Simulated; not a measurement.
## The substitutional impurity Au_Zn in ZnS (F-43m) at charge +1

Aim: the structure, spin and electronic states of Au_Zn in ZnS (F-43m) with charge +1. The model is a cell of 54 host atoms with 1 Zn taken out and 1 Au put in.

Program: an electronic-structure code. Level of theory: plane-wave PAW DFT, r2SCAN; relaxation and single points of a defect supercell at fixed charge in a uniform background. Results are calculated unless marked as measured.

**1. Starting point**

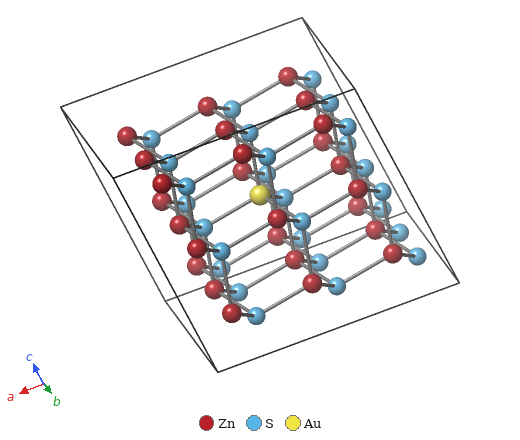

The cell as given, from a free direction (zinc red, sulfur blue, gold yellow).

The cell holds 54 atoms: 26 Zn, 27 S and 1 Au. Its edges and angles: a = 11.435 Å, b = 11.435 Å, c = 11.435 Å, α = 60.0°, β = 60.0°, γ = 60.0°. It derives from ZnS (space group F-43m). Nearest the centre at fractional (0.667, 0.333, 0.667): Au47 at 0.00 Å, S22 at 2.33 Å, S40 at 2.33 Å, S24 at 2.33 Å, S28 at 2.33 Å, Zn43 at 3.81 Å, Zn35 at 3.81 Å, Zn11 at 3.81 Å. The cell carries charge +1.

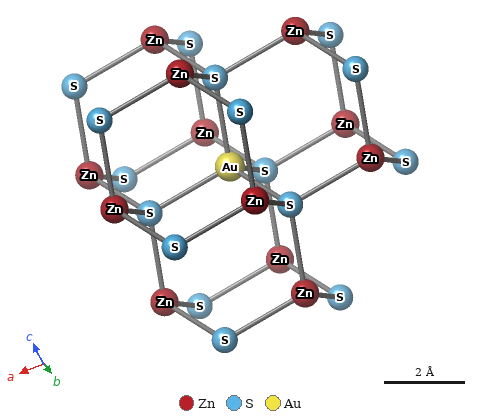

The atoms within 5 Å of the centre.

Structure file:

```xyz
54
Lattice="0.0000 8.0855 8.0855 8.0855 0.0000 8.0855 8.0855 8.0855 0.0000" Properties=species:S:1:pos:R:3 pbc="T T T"
Zn    0.0000    0.0000    0.0000
S     4.0427    4.0427    4.0427
Zn    2.6952    2.6952    0.0000
S     6.7379    6.7379    4.0427
Zn    5.3903    5.3903    0.0000
S     9.4331    9.4331    4.0427
Zn    2.6952    0.0000    2.6952
S     6.7379    4.0427    6.7379
Zn    5.3903    2.6952    2.6952
S     9.4331    6.7379    6.7379
Zn    8.0855    5.3903    2.6952
S    12.1282    9.4331    6.7379
Zn    5.3903    0.0000    5.3903
S     9.4331    4.0427    9.4331
Zn    8.0855    2.6952    5.3903
S    12.1282    6.7379    9.4331
Zn   10.7806    5.3903    5.3903
S    14.8234    9.4331    9.4331
Zn    0.0000    2.6952    2.6952
S     4.0427    6.7379    6.7379
Zn    2.6952    5.3903    2.6952
S     6.7379    9.4331    6.7379
Zn    5.3903    8.0855    2.6952
S     9.4331   12.1282    6.7379
Zn    2.6952    2.6952    5.3903
S     6.7379    6.7379    9.4331
Zn    5.3903    5.3903    5.3903
S     9.4331    9.4331    9.4331
Zn    8.0855    8.0855    5.3903
S    12.1282   12.1282    9.4331
Zn    5.3903    2.6952    8.0855
S     9.4331    6.7379   12.1282
Zn    8.0855    5.3903    8.0855
S    12.1282    9.4331   12.1282
Zn   10.7806    8.0855    8.0855
S    14.8234   12.1282   12.1282
Zn    0.0000    5.3903    5.3903
S     4.0427    9.4331    9.4331
Zn    2.6952    8.0855    5.3903
S     6.7379   12.1282    9.4331
Zn    5.3903   10.7806    5.3903
S     9.4331   14.8234    9.4331
Zn    2.6952    5.3903    8.0855
S     6.7379    9.4331   12.1282
Zn    5.3903    8.0855    8.0855
S     9.4331   12.1282   12.1282
Au    8.0855   10.7806    8.0855
S    12.1282   14.8234   12.1282
Zn    5.3903    5.3903   10.7806
S     9.4331    9.4331   14.8234
Zn    8.0855    8.0855   10.7806
S    12.1282   12.1282   14.8234
Zn   10.7806   10.7806   10.7806
S    14.8234   14.8234   14.8234
```

Screening for the image-charge correction: ε∞ = 6.09, ε0 = 9.21, computed on the host (DFPT, PBEsol, on the r2SCAN cell), and a cell off the functional's own equilibrium shifts the ionic part.

The cell's shortest repeat is 11.4 Å.

Spin is on, and the cell's moment is fixed at 2 μB.

**2. Geometry, r2SCAN**

Each atom starts 0.05 Å or so off its site in a random direction: a symmetric start keeps its symmetry, and would miss off-centre moves and Jahn–Teller distortions. Forces are taken at one point at (¼, ¼, ¼). The cell holds 1 electron fewer than the neutral one, with a uniform background that keeps it neutral on the whole. The moment is locked at 2 μB to get this spin state; other moments, where tried, are runs of their own.

Input file qp1_M2.relax/input.yaml:

```yaml
crystal:
  lattice:
    - [0.0, 2.69516123, 2.69516123]
    - [2.69516123, 0.0, 2.69516123]
    - [2.69516123, 2.69516123, 0.0]
  atoms:
    - { symbol: Zn, position: [0.0, 0.0, 0.0] }
    - { symbol: S, position: [0.75, 0.75, 0.75] }
  supercell: [3, 3, 3]
  defects: [{ substitution: { at: 46, symbol: Au } }]
total_charge: 1
basis:
  ecutwfc: 500
  xc_grid: 2
hamiltonian:
  xc: r2scan
  pseudopotentials: { kind: paw, paw: { folder: soft_1 } }
kpoints:
  mp_grid: { grid: [1, 1, 1], shift: [0.25, 0.25, 0.25] }
magnetization:
  spin_polarized: true
  initial_magnetization: 2
  spin_locking: { lock_magnetization: hard }
scf:
  occupations: { method: fixed }
  max_iter: 60
output:
  forces: true
  charged_corrections: { epsilon: 6.09, static_epsilon: 9.21 }
relax:
  f_tol: 0.02
  max_steps: 80
  random_displacement: { amplitude: 0.05, seed: 2531 }
checkpoint:
  write: "../qp1_M2.relax.run"
  compress: false
  write_wavefunctions: true
  write_every: 100000
```

Launch:

```
dft run input.yaml --threads 4 --pin off --max-ram 15073MiB --backend cpu --events-out ev --progress --plain --runs-dir out
```

Numbers of over 12 decimals in the logs are rounded to 6 here.

The log of the run:

```text
[... repeated set-up lines and file paths are left out, and long positions are rounded to six places ...]
Warning: This run holds its total moment fixed (magnetization.spin_locking.lock_magnetization: hard) and mixes its density by anderson or broyden (scf.mixing.algorithm, typed or taken by auto). [...]
Engine: dft, aarch64-unknown-linux-gnu
Pseudopotentials: kind: paw
Pseudopotential: Zn, paw, valence charge 12, recommended cutoff 500 eV (meta_gga), soft_1/Zn.paw
Pseudopotential: S, paw, valence charge 6, recommended cutoff 500 eV (meta_gga), soft_1/S.paw
Pseudopotential: Au, paw, valence charge 19, recommended cutoff 500 eV (meta_gga), soft_1/Au.paw
Functional definition: r2SCAN
  parameter k0 = 0.174
  parameter k1 = 0.065
  parameter a1 = 4.9479
  exchange = r2scan_x(k0 = k0, k1 = k1, a1 = a1)
  correlation = r2scan_c
Crystal: 54 atoms, lattice volume = 1057.178 Å³
Basis set: ecut = 500 eV, 26813 PW (Γ), exchange–correlation on 180×180×180 points (8 copies of the dense FFT grid, shifted against one another)
Bands: 301, of which v1, the nominal top of the filled ones, is band 246 counted from 1 (245 counted from 0)
Symmetry: 1 space group operations
k-points: 1
Non-local potential: Zn, projectors of the file, l = 0: 2, l = 1: 2, l = 2: 3, l = 3: 1
Non-local potential: S, projectors of the file, l = 0: 2, l = 1: 2, l = 2: 1
Non-local potential: Au, projectors of the file, l = 0: 3, l = 1: 2, l = 2: 2, l = 3: 1
PAW form: soft (Blöchl's): semilocal exchange-correlation on the pseudo side does not see the compensation charge
PAW frozen core: Zn, regenerated for the run's functional (the file was generated under x = pbe(κ = 0.804, μ = 0.219515), c = pbe(β = 0.066725))
PAW frozen core: S, regenerated for the run's functional (the file was generated under x = pbe(κ = 0.804, μ = 0.219515), c = pbe(β = 0.066725))
PAW frozen core: Au, regenerated for the run's functional (the file was generated under x = pbe(κ = 0.804, μ = 0.219515), c = pbe(β = 0.066725))
PAW one-centre angular grid: Zn, 590 points (default); XC on 160 Gauss nodes
PAW one-centre angular grid: S, 302 points (default); XC on 160 Gauss nodes
PAW one-centre angular grid: Au, 590 points (default); XC on 160 Gauss nodes
Initial density: superposition of atomic densities (chi_scale 0.1, normalization cell, long waves kept (reshape's long-wave potential 0.38 eV rms))
Starting moments: Σ|m| = 2 μB on 54 of 54 sites
Initial wavefunctions: pseudopotential atomic-orbital guess
Functional: x = r2scan, c = r2scan; τ floored in thin density (d = 2e-4 eV/Å³)
SCF iter   1: F=—  HF=-124163.776616 eV  |F-HF|=—  |Δ(HF+E_count)|=         —  Δρ=5.46e-2 (↑5.00e-2 ↓5.46e-2)  dr2=2.77e2  dr2_τ=1.64e0  dr2_m=9.63e-2  M=2.000 μB ∫|m|=2.003 μB  β_m=1.20  ethr=3.10e-3  ⟨swp⟩=5.0  Hψ=2242  notcnv=0  defer=84
preconditioner: auto → Resta (q_TF=auto, 2.402 Å⁻¹)  ε∞=5.3  [insulator: Δε(μ)=0.059 eV  Ē_g=12.137 eV  n_scr=258 (ndim 8)  ℏωp=25.1 eV  f_vac=0.000  ε∞_Penn≈5.3]
spin=Collinear: Resta preconditioning applied to the charge; magnetization (m = ρ↑ − ρ↓) channel mixes plain (no charge-response kernel on spin).
SCF iter   2: F=—  HF=-124142.804415 eV  |F-HF|=—  |Δ(HF+E_count)|=    2.10e1  Δρ=1.99e-2 (↑1.99e-2 ↓1.88e-2)  dr2=1.12e1  dr2_τ=1.77e0  dr2_m=1.48e-1  M=2.000 μB ∫|m|=2.088 μB  β_m=1.20  ethr=3.10e-3  ⟨swp⟩=3.5  Hψ=1335  notcnv=0  defer=106  κ⁻¹=1.0e0(r=1)
SCF iter   3: F=—  HF=-124142.529061 eV  |F-HF|=—  |Δ(HF+E_count)|=   2.75e-1  Δρ=1.25e-2 (↑1.25e-2 ↓1.22e-2)  dr2=5.00e0  dr2_τ=1.49e-2  dr2_m=1.02e-2  M=2.000 μB ∫|m|=2.184 μB  β_m=1.20  ethr=2.27e-3  ⟨swp⟩=2.0  Hψ=1157  notcnv=0  defer=105  κ⁻¹=8.9e-3(r=2)
SCF iter   4: F=—  HF=-124142.167033 eV  |F-HF|=—  |Δ(HF+E_count)|=   3.62e-1  Δρ=5.74e-3 (↑5.71e-3 ↓5.74e-3)  dr2=1.40e0  dr2_τ=5.58e-3  dr2_m=2.27e-3  M=2.000 μB ∫|m|=2.283 μB  β_m=1.20  ethr=1.02e-3  ⟨swp⟩=3.0  Hψ=1173  notcnv=0  defer=103  κ⁻¹=2.3e-3(r=3)
SCF iter   5: F=—  HF=-124142.200560 eV  |F-HF|=—  |Δ(HF+E_count)|=   3.35e-2  Δρ=2.90e-3 (↑2.90e-3 ↓2.68e-3)  dr2=2.99e-1  dr2_τ=1.89e-3  dr2_m=6.19e-3  M=2.000 μB ∫|m|=2.264 μB  β_m=1.20  ethr=2.85e-4  ⟨swp⟩=3.0  Hψ=1003  notcnv=0  defer=106  κ⁻¹=1.4e-4(r=4)
SCF iter   6: F=—  HF=-124142.290591 eV  |F-HF|=—  |Δ(HF+E_count)|=   9.00e-2  Δρ=1.77e-3 (↑1.77e-3 ↓1.53e-3)  dr2=1.95e-1  dr2_τ=1.21e-3  dr2_m=1.74e-3  M=2.000 μB ∫|m|=2.206 μB  β_m=1.20  ethr=6.07e-5  ⟨swp⟩=3.0  Hψ=1159  notcnv=0  defer=106  κ⁻¹=5.1e-5(r=5)
SCF iter   7: F=—  HF=-124142.278906 eV  |F-HF|=—  |Δ(HF+E_count)|=   1.17e-2  Δρ=1.30e-3 (↑1.30e-3 ↓6.42e-4)  dr2=4.14e-2  dr2_τ=9.11e-4  dr2_m=4.45e-3  M=2.000 μB ∫|m|=2.218 μB  β_m=1.20  ethr=3.97e-5  ⟨swp⟩=3.0  Hψ=643  notcnv=0  defer=106  κ⁻¹=4.9e-5(r=6)
SCF iter   8: F=—  HF=-124142.287665 eV  |F-HF|=—  |Δ(HF+E_count)|=   8.76e-3  Δρ=5.52e-4 (↑5.52e-4 ↓5.25e-4)  dr2=7.79e-3  dr2_τ=1.78e-4  dr2_m=8.88e-4  M=2.000 μB ∫|m|=2.229 μB  β_m=1.20  ethr=8.42e-6  ⟨swp⟩=2.5  Hψ=1004  notcnv=0  defer=106  κ⁻¹=8.7e-6(r=7)
SCF iter   9: F=—  HF=-124142.289945 eV  |F-HF|=—  |Δ(HF+E_count)|=   2.28e-3  Δρ=4.21e-4 (↑4.21e-4 ↓3.21e-4)  dr2=5.14e-3  dr2_τ=5.15e-5  dr2_m=2.13e-4  M=2.000 μB ∫|m|=2.228 μB  β_m=1.20  ethr=1.58e-6  ⟨swp⟩=2.0  Hψ=1097  notcnv=0  defer=106  κ⁻¹=2.1e-6(r=8)
SCF iter  10: F=—  HF=-124142.290662 eV  |F-HF|=—  |Δ(HF+E_count)|=   7.17e-4  Δρ=1.09e-4 (↑1.09e-4 ↓1.06e-4)  dr2=2.98e-4  dr2_τ=2.53e-6  dr2_m=9.20e-6  M=2.000 μB ∫|m|=2.234 μB  β_m=1.20  ethr=1.04e-6  ⟨swp⟩=2.0  Hψ=1002  notcnv=0  defer=106  κ⁻¹=2.6e-5(r=8)
SCF iter  11: F=—  HF=-124142.290982 eV  |F-HF|=—  |Δ(HF+E_count)|=   3.20e-4  Δρ=8.71e-5 (↑8.42e-5 ↓8.71e-5)  dr2=2.11e-4  dr2_τ=7.63e-7  dr2_m=5.10e-7  M=2.000 μB ∫|m|=2.234 μB  β_m=1.20  ethr=6.05e-8  ⟨swp⟩=2.0  Hψ=993  notcnv=0  defer=106  κ⁻¹=7.3e-6(r=8)
SCF iter  12: F=—  HF=-124142.291178 eV  |F-HF|=—  |Δ(HF+E_count)|=   1.96e-4  Δρ=4.39e-5 (↑4.39e-5 ↓4.12e-5)  dr2=6.46e-5  dr2_τ=3.37e-7  dr2_m=9.73e-7  M=2.000 μB ∫|m|=2.234 μB  β_m=1.20  ethr=4.29e-8  ⟨swp⟩=2.0  Hψ=832  notcnv=0  defer=106  κ⁻¹=1.2e-5(r=8)
SCF iter  13: F=—  HF=-124142.291208 eV  |F-HF|=—  |Δ(HF+E_count)|=   3.01e-5  Δρ=1.50e-5 (↑1.45e-5 ↓1.50e-5)  dr2=7.91e-6  dr2_τ=3.62e-8  dr2_m=2.53e-7  M=2.000 μB ∫|m|=2.234 μB  β_m=1.20  ethr=2.03e-9  ⟨swp⟩=3.0  Hψ=2331  notcnv=0  κ⁻¹=1.0e-5(r=8)
SCF iter  14: F=—  HF=-124142.291209 eV  |F-HF|=—  |Δ(HF+E_count)|=   1.23e-6  Δρ=1.05e-5 (↑9.96e-6 ↓1.05e-5)  dr2=2.69e-6  dr2_τ=1.63e-8  dr2_m=6.01e-8  M=2.000 μB ∫|m|=2.234 μB  β_m=1.20  ethr=1.61e-9  ⟨swp⟩=3.5  Hψ=1587  notcnv=0  κ⁻¹=1.4e-5(r=8)
[...]
SCF iter   5: F=—  HF=-124143.130806 eV  |F-HF|=—  |Δ(HF+E_count)|=   7.56e-4  Δρ=1.55e-5 (↑1.55e-5 ↓1.38e-5)  dr2=5.91e-6  dr2_τ=4.93e-8  dr2_m=1.36e-7  M=2.000 μB ∫|m|=2.257 μB  β_m=1.20  ethr=6.26e-9  ⟨swp⟩=2.0  Hψ=993  notcnv=0  defer=101  κ⁻¹=6.1e-4(r=4)
SCF iter   6: F=—  HF=-124143.130808 eV  |F-HF|=—  |Δ(HF+E_count)|=   1.78e-6  Δρ=7.51e-6 (↑7.19e-6 ↓7.51e-6)  dr2=2.07e-6  dr2_τ=1.39e-8  dr2_m=2.19e-8  M=2.000 μB ∫|m|=2.257 μB  β_m=1.20  ethr=1.20e-9  ⟨swp⟩=2.0  Hψ=993  notcnv=0  defer=101  κ⁻¹=2.0e-4(r=5)
SCF iter   7: F=—  HF=-124143.130808 eV  |F-HF|=—  |Δ(HF+E_count)|=   4.89e-7  Δρ=4.15e-6 (↑4.15e-6 ↓3.75e-6)  dr2=7.25e-7  dr2_τ=4.24e-9  dr2_m=5.69e-9  M=2.000 μB ∫|m|=2.257 μB  β_m=1.20  ethr=4.22e-10  ⟨swp⟩=2.0  Hψ=991  notcnv=0  defer=101  κ⁻¹=5.0e-5(r=6)
SCF iter   8: F=—  HF=-124143.130808 eV  |F-HF|=—  |Δ(HF+E_count)|=   1.69e-7  Δρ=1.74e-6 (↑1.72e-6 ↓1.74e-6)  dr2=1.20e-7  dr2_τ=1.90e-9  dr2_m=5.03e-9  M=2.000 μB ∫|m|=2.257 μB  β_m=1.20  ethr=1.47e-10  ⟨swp⟩=2.0  Hψ=993  notcnv=0  defer=101  κ⁻¹=1.7e-5(r=7)
SCF iter   9: F=—  HF=-124143.130808 eV  |F-HF|=—  |Δ(HF+E_count)|=   3.65e-8  Δρ=1.27e-6 (↑1.27e-6 ↓1.21e-6)  dr2=5.21e-8  dr2_τ=4.40e-10  dr2_m=7.60e-10  M=2.000 μB ∫|m|=2.257 μB  β_m=1.20  ethr=2.03e-11  ⟨swp⟩=4.0  Hψ=1617  notcnv=0  κ⁻¹=2.7e-6(r=8)
SCF iter  10: F=-124143.130808 eV  HF=-124143.130808 eV  |F-HF|=3.55e-9  |Δ(HF+E_count)|=   1.53e-8  Δρ=7.13e-7 (↑6.43e-7 ↓7.13e-7)  dr2=1.48e-8  dr2_τ=1.62e-10  dr2_m=2.52e-10  M=2.000 μB ∫|m|=2.257 μB  ethr=1.06e-11  ⟨swp⟩=3.5  Hψ=1677  notcnv=0
SCF 7 converged in 10 iterations: F = -124143.130808 eV  dr2 = 1.48e-8
relax step   7: F+E_penalty+E_count = -124143.13080830 eV  Δ(F+E_penalty+E_count) = -7.764e-4 eV  max|allowed force component| = 8.976e-3 eV/Å  Δτ_max = 0.0099 Å  (10 SCF iters, accepted)
NSCF: frozen V_eff on 1 k-points
the band table was solved once a step of the walk had ended and its energy, with any forces and stress, was formed, with the checks that follow a solve (2651 applications of the Hamiltonian). They found nothing against the state; [...]
iter 1 solved again at ethr=2.96e-12 eV; its pass at ethr=3.10e-3 eV (dr2=1.46e-8 eV) is discarded
SCF iter   1: F=—  HF=-124143.130808 eV  |F-HF|=—  |Δ(HF+E_count)|=         —  Δρ=7.12e-7 (↑6.42e-7 ↓7.12e-7)  dr2=1.48e-8  dr2_τ=1.62e-10  dr2_m=2.50e-10  M=2.000 μB ∫|m|=2.257 μB  β_m=1.20  ethr=2.96e-12  ⟨swp⟩=2.5  Hψ=2144  notcnv=0
SCF iter   2: F=-124143.130808 eV  HF=-124143.130808 eV  |F-HF|=2.94e-9  |Δ(HF+E_count)|=   3.23e-9  Δρ=4.93e-7 (↑4.90e-7 ↓4.93e-7)  dr2=8.24e-9  dr2_τ=5.64e-11  dr2_m=1.54e-11  M=2.000 μB ∫|m|=2.257 μB  ethr=2.96e-12  ⟨swp⟩=3.0  Hψ=1121  notcnv=0
SCF 8 converged in 2 iterations: F = -124143.130808 eV  dr2 = 8.24e-9
NSCF: frozen V_eff on 1 k-points
the band table was solved once a step of the walk had ended and its energy, with any forces and stress, was formed, with the checks that follow a solve (1849 applications of the Hamiltonian). They found nothing against the state; [...]
SCF converged after 2 iterations
Stability not checked: this state was not tested for a lower state beside it, because the mixer in use, unlike msr1, does not test its closes by its own steps (another_mixer; see scf.mixing.algorithm and scf.lower_state_search)
Magnetization: 2.0000 μB (247.0000 up, 245.0000 down)
Absolute magnetization: 2.2648 μB (∫|ρ↑−ρ↓|, with the PAW one-centre terms)
Spin contamination: 0.0071 ħ² per cell (⟨S²⟩ above its minimum at these occupations)
Per-site moments (μB) at R_I (Å): [(0.00072606, 0.961019), (0.059093, 0.962907), (0.00076679, 0.957951), [... 51 left out ...]
Free energy (F): -124143.130808 eV
Harris-Foulkes:  -124143.130808 eV  (|F-HF|=2.94e-9)
Internal energy: -124143.130808 eV  (E = F + TS)
E sigma→0 (E₀):  -124143.130808 eV
Fermi energy:    5.802846 (↑ 5.802846, ↓ 5.668197) eV
--- Per-component energies (eV) ---
  E_band       = -452.327376
  E_kinetic    = 7226.001618
  E_local      = -61952.245672  (includes V_loc(G=0)·N_el)
  E_nonlocal   = 22506.378124
  E_hartree    = 23804.202170
  E_xc         = -4283.265947
  E_vxc        = -4019.997722  (∫ρ·V_xc dr)
  E_paw        = -76236.029555  (= ΣΔE_a)
  E_vpaw       = -12022.030453  (= ΣTr[D̂ρ^β])
  E_aug_tail   = 0.001906  (compensation charges beyond the density's cutoff)
  E_vtau       = 201.162102  (kinetic-family band-sum trace: ∫τ·v_τ [+ j·A + Jᵃ·Aᵃ] dr)
  E_ewald      = -35200.285264
  E_core_change = -7.888188  (= ΣΔE_core)
  E_smearing   = -0.000000  (= −TS)
  E_closure    = 0.000000  (closes the sum)
  E_deformation_potential = 12.098996  (in the stress; not in F)
  Σ components = -124143.130808   (vs F -124143.130808, Δ=0.00e0)
--- Forces (eV/Å), atoms counted from 1 ---
  atom   1  Zn    -0.00101724    -0.00075759    -0.00127494
  atom   2  S     -0.00033625     0.00082259    -0.00047003
  [... 8 atoms left out ...]
  atom  11  Zn     0.00152229     0.00326143     0.00511941
  [... 10 atoms left out ...]
  atom  22  S     -0.00580275     0.00048456    -0.00741064
  [... 1 atom left out ...]
  atom  24  S     -0.00539808     0.00007571    -0.00090309
  atom  25  Zn     0.00278589    -0.00450619    -0.00123051
  [... 2 atoms left out ...]
  atom  28  S      0.00026990    -0.00472567     0.00194635
  [... 6 atoms left out ...]
  atom  35  Zn     0.00040155    -0.00100872    -0.00154533
  [... 4 atoms left out ...]
  atom  40  S     -0.00304194     0.00022283    -0.00509507
  [... 2 atoms left out ...]
  atom  43  Zn     0.00589271     0.00319845     0.00027334
  [... 3 atoms left out ...]
  atom  47  Au     0.00607844     0.00797181     0.00343458
  [... 5 atoms left out ...]
  atom  53  Zn    -0.00492447    -0.00044630    -0.00154303
  [... 1 atom left out ...]
  max |Σ_I F_I| component: 1.23e-3 eV/Å
--- Charged-cell corrections in eV (Makov–Payne, q = +1.000 e, ε = 9.210) ---
  F (periodic)     = -124143.130808  (uncorrected; the corrections below are reported, never added to it)
  E_corr1          = +0.221642  (monopole, q²α_M/2εL)
  F Makov-Payne    = -124142.909166  (F + E_corr1; no measured alignment; for a localised charge, not one spread in a band: unchecked)
  no potential alignment in this run, which stands beside a crystal: run the host's input off dft write-host-input, and read the two finished runs by dft place-levels (neither reads a slab, a wire or a sheet, whose cell leaves a vacuum)
--- Band table (eV) ---
  k-point 0 ↑: bands = ["-101.5484", "-52.3924", "-52.3905", "-52.2467", [... 293 left out ...] "12.9059", "13.1140", "13.1145", "13.2119"]
  k-point 0 ↓: bands = ["-101.2656", "-52.0140", "-52.0136", "-51.9816", [... 293 left out ...] "12.9233", "13.1285", "13.1290", "13.2370"]
--- Relaxed structure (7 steps of the walk, 7 accepted, 0 SCFs on fresh bases) ---
  F+E_penalty+E_count = -124143.13080830 eV   max|allowed force component| = 8.976e-3 eV/Å
  atoms:
    - { symbol: Zn, position: [0.000896, 6.849506407600114e-6, 0.000627] }
    - { symbol: S, position: [0.250191, 0.249397, 0.250023] }
    [... 8 atoms left out ...]
    - { symbol: Zn, position: [0.000690, 0.335242, 0.668943] }
    [... 10 atoms left out ...]
    - { symbol: S, position: [0.577053, 0.242583, 0.576961] }
    [... 1 atom left out ...]
    - { symbol: S, position: [0.583181, 0.249229, 0.924237] }
    - { symbol: Zn, position: [0.331427, 0.334370, -0.000495] }
    [... 2 atoms left out ...]
    - { symbol: S, position: [0.583531, 0.590485, 0.583193] }
    [... 6 atoms left out ...]
    - { symbol: Zn, position: [0.331711, 0.665565, 0.668254] }
    [... 4 atoms left out ...]
    - { symbol: S, position: [0.924529, 0.249287, 0.582950] }
    [... 2 atoms left out ...]
    - { symbol: Zn, position: [0.669205, 0.335181, 0.000400] }
    [... 3 atoms left out ...]
    - { symbol: Au, position: [0.662332, 0.328535, 0.661910] }
    [... 5 atoms left out ...]
    - { symbol: Zn, position: [0.669400, 0.666785, 0.669237] }
    [... 1 atom left out ...]
```

The job ended after 9.3 min (4 threads of Arm Neoverse V1, shared host; peak memory 5 GiB; 37 min of CPU time).

(Continued in part 2 of 2.)

[Logs are printed without paths, hosts, clocks, repeated set-up lines and the standing remarks that a program may print on its own settings, such as how far it seeks lower states.]

[Hosts, paths, dates, database ids (printed as entryN), source tags and the programs' standing remarks are cut or masked in the printed files.]

[A defect's name tells the site on which it was built; relaxed atoms can leave that site.]

[For some hosts the program warned that the k-mesh of the response run may be too coarse for force constants and the static dielectric constant; such warnings are not shown here.]
